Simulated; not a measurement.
# ε₂ of CuI by PBEsol, r²SCAN and LDA

Marshite (CuI), space group F4̄3m (No. 216), with a = 6.063 Å. The same cell was run with PBEsol, r²SCAN and LDA on 10 × 10 × 10 k-points with the bands interpolated in between, from independent transitions between the bands. The plot shows ε₂.

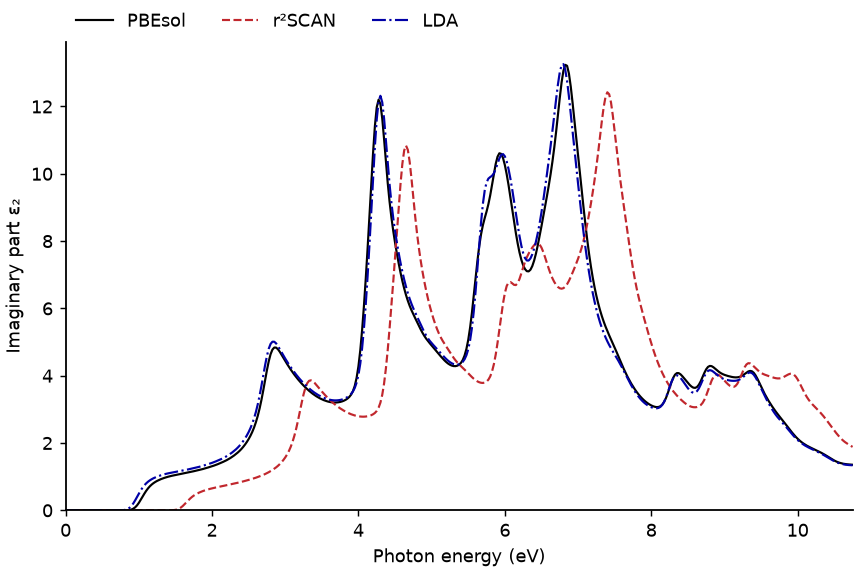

| functional | smallest vertical gap (eV) | ε∞ |
| --- | --- | --- |
| PBEsol | 1.01 | 7.05 |
| r²SCAN | 1.61 | 5.90 |
| LDA | 0.94 | 7.19 |

r²SCAN opens the widest vertical gap, 1.61 eV, 0.67 eV more than LDA, and has the lowest ε∞. The attraction between electron and hole is left out; it would move strength to lower energies. Local fields are left out. These functionals as a rule give too small a gap, while the missing spin–orbit coupling, sizeable for I, as a rule widens it.

Unless a measurement is named, the values are calculated.

What the underlying runs cost (SCF, optical response and bands, CuI, 2 atoms, k-mesh 6×6×6, dense mesh 10×10×10), all on 4 threads of Arm Neoverse V1, shared host:

| level | cutoff | wall time |
| --- | --- | --- |
| PBEsol | 420 eV | 14 s |
| LDA | 420 eV | 14 s |
| r2SCAN | 500 eV | 25 s |
